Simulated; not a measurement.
# Monte Carlo simulation of the spins in FeBiO₃

FeBiO₃ in the trigonal space group R3c, with a = 5.588 Å and c = 13.867 Å. Classical Heisenberg spins (432 of them), simulated by Monte Carlo with exchange couplings computed with PBEsol with a Hubbard term (U − J = 4.5 eV on Fe, a chosen value on which the result depends).

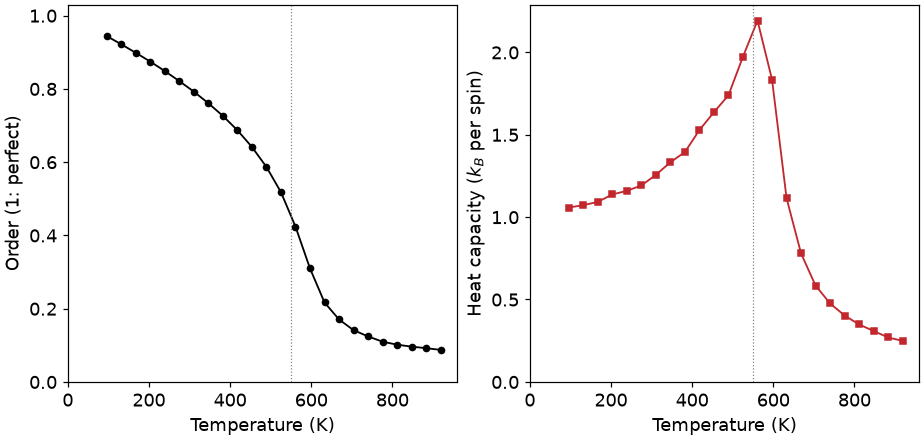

The heat capacity peaks near 550 K, where the antiferromagnetic order breaks down; the grid of temperatures makes this uncertain by some 36 K. Mean-field theory with the same couplings puts the transition at 794 K, about 40 % higher, because it leaves out the fluctuations of neighbouring spins. Couplings and temperature belong to the order that was computed; the real material may order differently. Above the peak a little order remains because the simulated piece of crystal is finite, and the scatter of the points is statistical. Towards low temperature the heat capacity tends to one k_B per spin, not to zero: the spins are classical vectors.

Cost of the run (SCF, exchange couplings and bands, from a saved state, PBEsol+U, spin-polarised, FeBiO3, 10 atoms, k-mesh 8×8×8, cutoff 420 eV): 37 min of wall time on 4 threads of Arm Neoverse V1, shared host. The earlier runs whose files it reads are not counted.
